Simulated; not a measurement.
# Formation energy and levels of the substitutional impurity B_Li in LiF (Fm-3m)

Charge states of B_Li in LiF (Fm-3m), set against the band edges. Model: a cell of 54 host atoms with 1 Li taken out and 1 B put in.

Method: place-levels on PBEsol runs: charge-transition levels and formation energies with image-charge correction and potential alignment at the atomic sites; PAW set soft_1.

## (1) Set-up

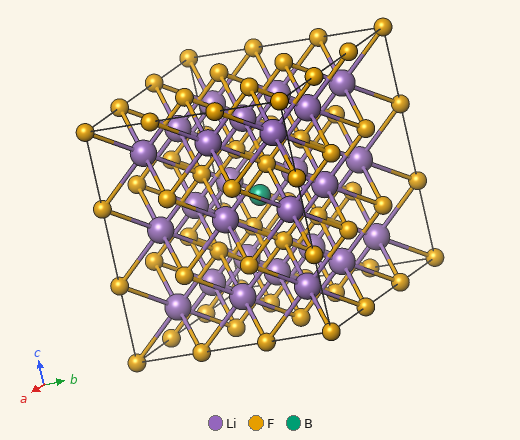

Start, viewed slightly off an axis; lithium purple, fluorine orange, boron teal. Bonds to atoms that aren't drawn are left out. Some periodic images of atoms are drawn too.

The cell holds 54 atoms: 26 Li, 27 F and 1 B. Its edges and angles: a = 8.499 Å, b = 8.499 Å, c = 8.499 Å, α = 60.0°, β = 60.0°, γ = 60.0°. It derives from LiF (space group Fm-3m). Nearest the centre at fractional (0.667, 0.667, 0.333): B51 at 0.00 Å, F28 at 2.00 Å, F34 at 2.00 Å, F32 at 2.00 Å, F44 at 2.00 Å, F46 at 2.00 Å, F50 at 2.00 Å, Li13 at 2.83 Å.

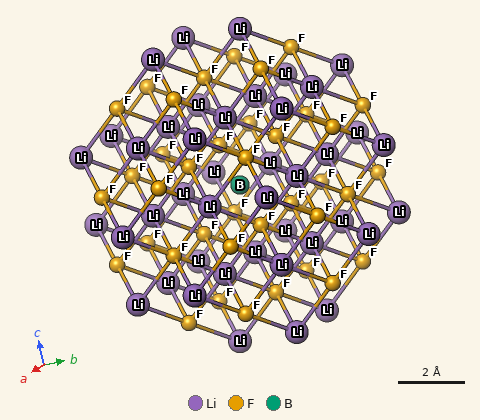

The atoms within 5 Å of the centre.

As a file:

```xyz
54
Lattice="0.0000 6.0099 6.0099 6.0099 0.0000 6.0099 6.0099 6.0099 0.0000" Properties=species:S:1:pos:R:3 pbc="T T T"
Li    0.0000    0.0000    0.0000
F     2.0033    2.0033    2.0033
Li    2.0033    2.0033    0.0000
F     4.0066    4.0066    2.0033
Li    4.0066    4.0066    0.0000
F     6.0099    6.0099    2.0033
Li    2.0033    0.0000    2.0033
F     4.0066    2.0033    4.0066
Li    4.0066    2.0033    2.0033
F     6.0099    4.0066    4.0066
Li    6.0099    4.0066    2.0033
F     8.0132    6.0099    4.0066
Li    4.0066    0.0000    4.0066
F     6.0099    2.0033    6.0099
Li    6.0099    2.0033    4.0066
F     8.0132    4.0066    6.0099
Li    8.0132    4.0066    4.0066
F    10.0165    6.0099    6.0099
Li    0.0000    2.0033    2.0033
F     2.0033    4.0066    4.0066
Li    2.0033    4.0066    2.0033
F     4.0066    6.0099    4.0066
Li    4.0066    6.0099    2.0033
F     6.0099    8.0132    4.0066
Li    2.0033    2.0033    4.0066
F     4.0066    4.0066    6.0099
Li    4.0066    4.0066    4.0066
F     6.0099    6.0099    6.0099
Li    6.0099    6.0099    4.0066
F     8.0132    8.0132    6.0099
Li    4.0066    2.0033    6.0099
F     6.0099    4.0066    8.0132
Li    6.0099    4.0066    6.0099
F     8.0132    6.0099    8.0132
Li    8.0132    6.0099    6.0099
F    10.0165    8.0132    8.0132
Li    0.0000    4.0066    4.0066
F     2.0033    6.0099    6.0099
Li    2.0033    6.0099    4.0066
F     4.0066    8.0132    6.0099
Li    4.0066    8.0132    4.0066
F     6.0099   10.0165    6.0099
Li    2.0033    4.0066    6.0099
F     4.0066    6.0099    8.0132
Li    4.0066    6.0099    6.0099
F     6.0099    8.0132    8.0132
Li    6.0099    8.0132    6.0099
F     8.0132   10.0165    8.0132
Li    4.0066    4.0066    8.0132
F     6.0099    6.0099   10.0165
B     6.0099    6.0099    8.0132
F     8.0132    8.0132   10.0165
Li    8.0132    8.0132    8.0132
F    10.0165   10.0165   10.0165
```

Known beforehand: the electronic dielectric constant, 2.09, and the static one, 9.46, from a response run on this crystal (DFPT, PBEsol) at that run's own cell.

The cell's shortest repeat is 8.5 Å.

## (2) The runs of each charge state

A transition level is the Fermi level at which two charge states cost the same, so each charge needs its own total energy, at its own relaxed structure.

Each atom starts 0.05 Å or so off its site in a random direction: a symmetric start keeps its symmetry, and would miss off-centre moves and Jahn–Teller distortions. Forces are taken at one point at (¼, ¼, ¼). The cell holds 1 electron more than the neutral one, with a uniform background that keeps it neutral on the whole. The electron count is odd, so at least one spin is unpaired; this run locks the moment at 1 μB.

The sampling was tested on the host first: at the k-points planned (1x1x1 shifted 0.25 0.25 0.25) its energy lies 0.006 eV an atom from the dense-mesh value, under the bound of 0.02 eV set for this test; that bounds the host's error, not the defect's.

One of the inputs; charge, spin and start change from state to state.

qm1_M1.relax/input.yaml reads:

```yaml
crystal:
  lattice:
    - [0.0, 2.00329385, 2.00329385]
    - [2.00329385, 0.0, 2.00329385]
    - [2.00329385, 2.00329385, 0.0]
  atoms:
    - { symbol: Li, position: [0.0, 0.0, 0.0] }
    - { symbol: F, position: [0.5, 0.5, 0.5] }
  supercell: [3, 3, 3]
  defects: [{ substitution: { at: 50, symbol: B } }]
total_charge: -1
basis:
  ecutwfc: 420
  xc_grid: 2
hamiltonian:
  xc: pbesol
  pseudopotentials: { kind: paw, paw: { folder: soft_1 }, xc_functional: pbe }
kpoints:
  mp_grid: { grid: [1, 1, 1], shift: [0.25, 0.25, 0.25] }
magnetization:
  spin_polarized: true
  initial_magnetization: 1
  spin_locking: { lock_magnetization: hard }
scf:
  occupations: { method: fixed }
  max_iter: 60
output:
  forces: true
  charged_corrections: { epsilon: 2.09, static_epsilon: 9.46 }
relax:
  f_tol: 0.02
  max_steps: 80
  random_displacement: { amplitude: 0.05, seed: 3801 }
checkpoint:
  write: "../qm1_M1.relax.run"
  compress: false
  write_wavefunctions: true
  write_every: 100000
```

The run is started by

```sh
> dft run input.yaml --threads 4 --pin off --max-ram 7536MiB --backend cpu --events-out ev --progress --plain --runs-dir out
```

The relaxed structure is kept and the sampling changed to a 2×2×2 shifted mesh.

The run of this state that the levels use, under PBEsol:

qm1_M1.point/input.yaml reads:

```yaml
crystal:
  checkpoint: "../qm1_M1.relax.run"
  host: checkpoint
total_charge: -1
basis:
  ecutwfc: 420
  xc_grid: 2
hamiltonian:
  xc: pbesol
  pseudopotentials: { kind: paw, paw: { folder: soft_1 }, xc_functional: pbe }
kpoints:
  mp_grid: { grid: [2, 2, 2], shift: [0.5, 0.5, 0.5] }
magnetization:
  spin_polarized: true
  initial_magnetization: 1
  spin_locking: { lock_magnetization: hard }
scf:
  occupations: { method: fermi_dirac, width: 0.01 }
  max_iter: 60
output:
  forces: true
  eigenvalues: true
  charged_corrections:
    epsilon: 2.09
    static_epsilon: 9.46
    defect_position: [0.666667, 0.666667, 0.333333]
  eigenstates: { localisation: true }
  populations: true
  efg: {}
checkpoint:
  read: "../qm1_M1.relax.run"
  write: "../qm1_M1.point.run"
  compress: false
  write_wavefunctions: false
  write_every: 100000
```

Relaxations under PBEsol at one point at (¼, ¼, ¼); times on 4 threads of Arm Neoverse V2, shared host:

```
charge  moment (μB)  occupations    outcome  steps  largest displacement against the far atoms (Å)     time
    −1            1        fixed  converged     43                                            1.73  4.8 min
     0            0        fixed  converged     10                                            0.44     30 s
    +1            1        fixed  converged      9                                            0.55     50 s
    +2            0        fixed  converged     11                                            0.76     31 s
```

Single points under PBEsol at a 2×2×2 shifted mesh; times on 4 threads of Arm Neoverse V2, shared host:

```
charge  moment (μB)  occupations    outcome  time
    −1            1  fermi-dirac  converged  46 s
     0            0  fermi-dirac  converged  21 s
    +1            1  fermi-dirac  converged  51 s
    +2            0  fermi-dirac  converged  23 s
```

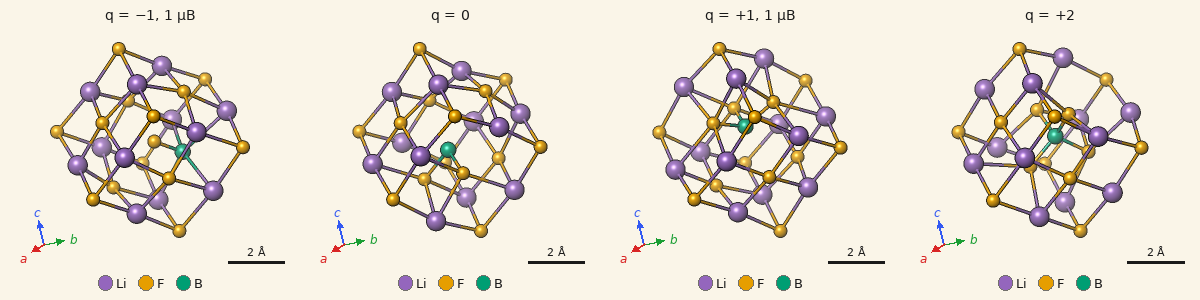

The structures near the centre after relaxation with PBEsol, by charge.

Distances (Å) from B51 to the nearest atoms after relaxation with PBEsol:

```csv
charge,moment (μB),1.,2.,3.,4.,5.,6.
−1,1,F 1.31,Li 2.24,Li 2.24,Li 2.25,Li 2.25,Li 2.27
0,0,F 1.50,F 1.50,F 2.29,F 2.30,F 2.62,F 2.62
+1,1,F 1.45,F 1.45,F 1.45,F 2.53,F 2.53,F 2.53
+2,0,F 1.40,F 1.40,F 1.43,F 1.43,Li 2.56,F 2.68
```

## (3) Placing the levels, PBEsol

A charged cell interacts with its images and the background, and its potential has another zero than the host's. place-levels removes the first by a point-charge model, screened by the static dielectric constant since the ions have relaxed around the charge, and the second by comparing potentials at atoms far from the defect.

The host is a run of the defect-free crystal in the same cutoffs, grids and k-points, so that basis and sampling errors cancel in part in the differences. The host is run in a cell of 2 atoms on a matching mesh. Its band edges are searched through the zone by a band path, so the gap is smaller than, or equal to, that on the mesh. Chemical potentials are energies per atom of Li (bcc) and B (alpha-rhombohedral (B12)), run with the same functional and cutoff.

levels.point.yaml reads:

```yaml
host:
  run: host.point.run
states: [qm1_M1.point.run, q0.point.run, qp1_M1.point.run, qp2.point.run]
geometry_from:
  qm1_M1.point.run: qm1_M1.relax.run
  q0.point.run: q0.relax.run
  qp1_M1.point.run: qp1_M1.relax.run
  qp2.point.run: qp2.relax.run
chemical_potentials:
  Li:
    energy: -202.997011
    dataset: <sha256 of the dataset>
  B:
    energy: -152.669504
    dataset: <sha256 of the dataset>
epsilon: 2.09
static_epsilon: 9.46
vertical:
  - { from: qm1_M1.point.run, to: qm1_M1.point_neutral.run }
  - { from: qp1_M1.point.run, to: qp1_M1.point_neutral.run }
  - { from: qp2.point.run, to: qp2.point_neutral.run }
```

The run is started by

```sh
> dft place-levels levels.point.yaml -- --threads 4 --pin off --max-ram 7536MiB
```

Numbers of over 12 decimals in the logs are rounded to 6 here.

Log:

```text
[... repeated set-up lines and file paths are left out, and long positions are rounded to six places ...]
(+2/+1) 5.670 eV above the valence edge, 3.388 eV under the conduction edge
(+1/0) 5.858 eV above the valence edge, 3.199 eV under the conduction edge
(0/-1) 6.409 eV above the valence edge, 2.649 eV under the conduction edge
formation energy of charge +2: -3.562 eV with the Fermi level at the valence edge
formation energy of charge +1: +2.107 eV with the Fermi level at the valence edge
formation energy of charge 0: +7.966 eV with the Fermi level at the valence edge
formation energy of charge -1: +14.374 eV with the Fermi level at the valence edge
vertical -1 to 0: no energy, since no alignment is typed
  the change from vertical[0].from (qm1_M1.point.run) to vertical[0].to (qm1_M1.point_neutral.run): by its potential at epsilon 2.09 it stands at 0.536 0.792 0.200, with an rms radius of about 1.2 Å (0.5 0.9 0.5 Å across the planes of the cell's vectors); [...]
vertical +1 to 0: no energy, since no alignment is typed
  the change from vertical[1].from (qp1_M1.point.run) to vertical[1].to (qp1_M1.point_neutral.run): by its potential at epsilon 2.09 it stands at 0.665 0.666 0.338, with an rms radius of about 1.9 Å (1.0 1.0 1.1 Å across the planes of the cell's vectors); [...]
vertical +2 to 0: no energy, since no alignment is typed
  the change from vertical[2].from (qp2.point.run) to vertical[2].to (qp2.point_neutral.run): by its potential at epsilon 2.09 it stands at 0.562 0.671 0.339, with an rms radius of about 3.4 Å (1.8 2.0 2.0 Å across the planes of the cell's vectors); [...]
  edges by pbesol, gap 9.057 eV; the host is sampled to repeats of 17.00 Å
  the defect's cells are sampled to repeats of 17.00 Å, like sampling
  charge +2: -27132.3822 eV with its correction of +1.307 eV, at epsilon 9.46, aligned at sites: +0.0726 eV, mean over 21 atomic sites at or beyond 4.25 Å from the defect at [0.6667, 0.6667, 0.3333], with -0.000000 for the charge's moments and without [...]
  charge +1: -27125.7160 eV with its correction of +0.364 eV, at epsilon 9.46, aligned at sites: +0.0736 eV, mean over 21 atomic sites at or beyond 4.25 Å from the defect at [0.6667, 0.6667, 0.3333], with +0.000000 for the charge's moments and without [...]
  charge 0: +0.000 eV for its dipole among its images, +0.000 omitted
  charge -1: -27111.4557 eV with its correction of +0.236 eV, at epsilon 9.46, aligned at sites: +0.0543 eV, mean over 21 atomic sites at or beyond 4.25 Å from the defect at [0.6667, 0.6667, 0.3333], with +0.000000 for the charge's moments and without [...]
  of states[3] (qp2.point.run): it parts from the run at its places by a charge that spreads by about 2 Å along one vector (1.2 Å or more is wide), by its potential at epsilon 2.09, taken for that of held ions (one typed too small widens it), where the cell [...]
  of states[2] (qp1_M1.point.run): its alignment with the host at atomic sites is doubtful: the cell is too small to show whether the defect's potential has decayed: take a larger one
  of states[1] (q0.point.run): its alignment with the host at atomic sites is doubtful: the cell is too small to show whether the defect's potential has decayed: take a larger one
  of states[0] (qm1_M1.point.run): its alignment with the host at atomic sites is doubtful: the cell is too small to show whether the defect's potential has decayed: take a larger one; [...]
  of vertical[2].from (qp2.point.run): it parts from the run at its places by a charge that spreads by about 2 Å along one vector (1.2 Å or more is wide), by its potential at epsilon 2.09, taken for that of held ions (one typed too small widens it), where the [...]
```

Elapsed: 0.36 s, on 4 threads of Arm Neoverse V2, shared host.

Levels between the charges placed, in eV above the valence top:

```csv
,gap (eV),(+2/+1),(+1/0),(0/−1)
PBEsol,9.06,5.67,5.86,6.41
```

Corrections by state:

| charge | moment (μB) | image terms and alignment (eV) | band filling (eV) | ε used | over the lowest of its charge, as the program ranks them, band filling apart (eV) |
| --- | --- | --- | --- | --- | --- |
| +2 | 0.0 | 1.307 | - | 9.46 | 0.000 |
| +1 | 1.0 | 0.364 | - | 9.46 | 0.000 |
| 0 | 0.0 | 0.000 | - | - | 0.000 |
| −1 | 1.0 | 0.236 | - | 9.46 | 0.000 |

The charged structures listed were also run neutral, and place-levels reads from each pair, by the potential or the spins, how wide the charge is by which they differ; that can be the carrier of either run.

```csv
charge,rms radius (Å),spread where it is widest against the cell (Å),wide from (Å),reading
+2,3.4,2.05,1.20,wide
+1,1.9,1.14,1.20,narrow
−1,1.2,0.94,1.20,narrow
```

The neutral runs of these pairs need not share the spin of the lowest neutral state, and very wide values only mean spread over the cell.

From the program's caveats on the states, each cut to its opening words:

- charge +2: it parts from the run at its places by a charge that spreads by about 2 Å along one vector (1.2 Å or more is wide), by its potential at epsilon 2.09, taken for [...]
- charge +2, +1 (1 μB), 0, −1 (1 μB): its alignment with the host at atomic sites is doubtful: the cell is too small to show whether the defect's potential has decayed: take a larger one
- charge −1 (1 μB): the far atoms show a dipole or second moment of the defect's charge, for which the correction takes or leaves out 0.109 eV: further moments aren't read, and [...]

The host's formation energy from the elements is -2.957 eV per atom; it sets how far the chemical potentials can move.

Limit set by the element alone; other compounds of these elements are not counted. Chemical potentials from the elements' reference states: F 0.00 eV, Li -5.91 eV, B 0.00 eV. Formation energy by charge state (F-rich; gap 9.06 eV):

```csv
charge,at valence top (eV),at conduction bottom (eV),correction included (eV)
+2,-9.48,8.64,1.31
+1,-3.81,5.25,0.36
0,2.05,2.05,0.00
−1,8.46,-0.60,0.24
```

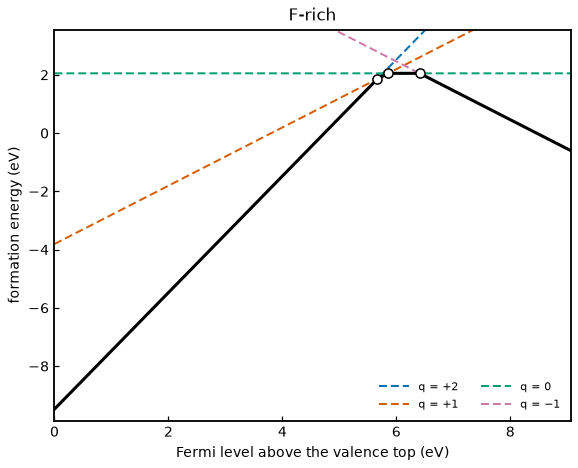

Formation energy against Fermi level; the thick line follows the lowest charge state and circles mark the transition levels.

Limit set by the element alone; other compounds of these elements are not counted. Chemical potentials from the elements' reference states: Li 0.00 eV, F -5.91 eV, B 0.00 eV. Formation energy by charge state (Li-rich; gap 9.06 eV):

```csv
charge,at valence top (eV),at conduction bottom (eV),correction included (eV)
+2,-3.56,14.55,1.31
+1,2.11,11.16,0.36
0,7.97,7.97,0.00
−1,14.37,5.32,0.24
```

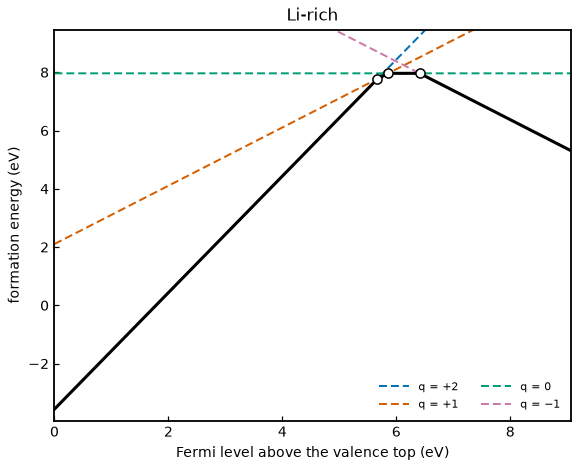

Formation energy against Fermi level; the thick line follows the lowest charge state and circles mark the transition levels.

The charge transition levels (eV, zero at the valence-band top of the host):

```
      conduction bottom  valence top
B_Li               9.06         0.00
```

```csv
,level,energy (eV)
B_Li,(+2/+1),5.67
B_Li,(+1/0),5.86
B_Li,(0/−1),6.41
```

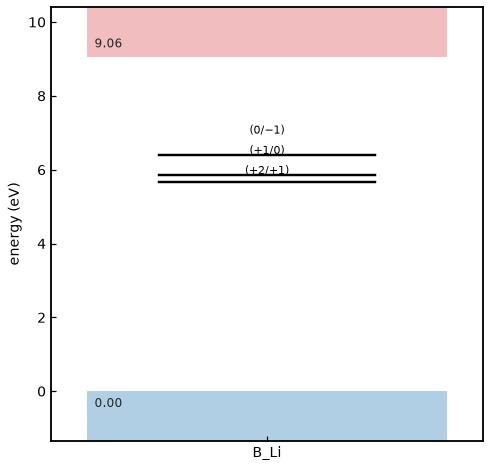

Charge transition levels. Shaded: valence and conduction bands.

## (4) Effect of the sampling

The relaxations' own energies give the levels at their sampling, for comparison.

levels.relax_mesh.yaml reads:

```yaml
host:
  run: host.relax.run
states: [qm1_M1.relax.run, q0.relax.run, qp1_M1.relax.run, qp2.relax.run]
chemical_potentials:
  Li:
    energy: -202.997011
    dataset: <sha256 of the dataset>
  B:
    energy: -152.669504
    dataset: <sha256 of the dataset>
```

The run is started by

```sh
> dft place-levels levels.relax_mesh.yaml -- --threads 4 --pin off --max-ram 7536MiB
```

Log:

```text
(+2/+1) 5.667 eV above the valence edge, 3.382 eV under the conduction edge
(+1/0) 5.818 eV above the valence edge, 3.231 eV under the conduction edge
(0/-1) 6.353 eV above the valence edge, 2.696 eV under the conduction edge
formation energy of charge +2: -3.586 eV with the Fermi level at the valence edge
formation energy of charge +1: +2.080 eV with the Fermi level at the valence edge
formation energy of charge 0: +7.898 eV with the Fermi level at the valence edge
formation energy of charge -1: +14.251 eV with the Fermi level at the valence edge
  edges by pbesol, gap 9.049 eV; the host is sampled to repeats of 8.50 Å
[... the lines on each state left out ...]
```

Wall time 0.11 s (4 threads).

Levels between neighbouring charges, in eV above the valence top:

```
                        gap (eV)  (+2/+1)  (+1/0)  (0/−1)
one point at (¼, ¼, ¼)      9.05     5.67    5.82    6.35
  a 2×2×2 shifted mesh      9.06     5.67    5.86    6.41
```

Going from one point at (¼, ¼, ¼) to a 2×2×2 shifted mesh moves the levels that carry no band-filling term by up to 0.06 eV and formation energies against the elements by up to 0.12 eV.

## (5) What came out

```
gap of the host                                                          : 9.06 eV (PBEsol)
level (plus 2/plus 1)                                                    : 5.67 eV above the valence top
level (plus 1/0)                                                         : 5.86 eV above the valence top
level (0/minus 1)                                                        : 6.41 eV above the valence top
lowest of the charges placed, just above the valence top (0.02 eV)       : +2
lowest of the charges placed, just below the conduction bottom (0.02 eV) : −1
lowest formation energy at mid-gap of the charges run, F-rich            : -0.42 eV
lowest formation energy at mid-gap of the charges run, Li-rich           : 5.50 eV
```

Of the charges placed (−1, 0, +1 and +2), the lowest changes at 5.67 eV (+2/+1), 5.86 eV (+1/0) and 6.41 eV (0/−1) above the valence top, in a gap of 9.06 eV. Charges above +2 and below −1 were not placed, so these runs say nothing of levels that involve them. States placed: +2 at 0 μB; +1 at 1 μB; 0 at 0 μB; −1 at 1 μB. Other spin states or structures, where not listed, weren't placed. At charge −1 the atom put in ends up to 1.6 Å from its starting place, so the name tells the start alone and the levels can join different sites. B is taken at its element; compounds, which aren't counted here, bound the chemical potentials and would shift these formation energies. Going from one point at (¼, ¼, ¼) to a 2×2×2 shifted mesh moves the levels that carry no band-filling term by up to 0.06 eV and formation energies against the elements by up to 0.12 eV. The program doubts the alignment of potentials for at least one state, a sign that the cell is small. Limits: the images are only 8.5 Å apart; PBEsol makes the gap too small and tends to spread out bound carriers; where a gas molecule sets a chemical potential or the host's formation energy, its binding is uncorrected.

[Logs are printed without paths, hosts, clocks, repeated set-up lines and the standing remarks that a program may print on its own settings, such as how far it seeks lower states.]

[Hosts, paths, dates, database ids (printed as entryN), source tags and the programs' standing remarks are cut or masked in the printed files.]

[Where a table of states has a column of steps, it counts the stored structures, which are thinned; the runs took as many ionic steps or more.]

[A defect's name tells the site on which it was built; relaxed atoms can leave that site.]

[For some hosts the program warned that the k-mesh of the response run may be too coarse for force constants and the static dielectric constant; such warnings are not shown here.]
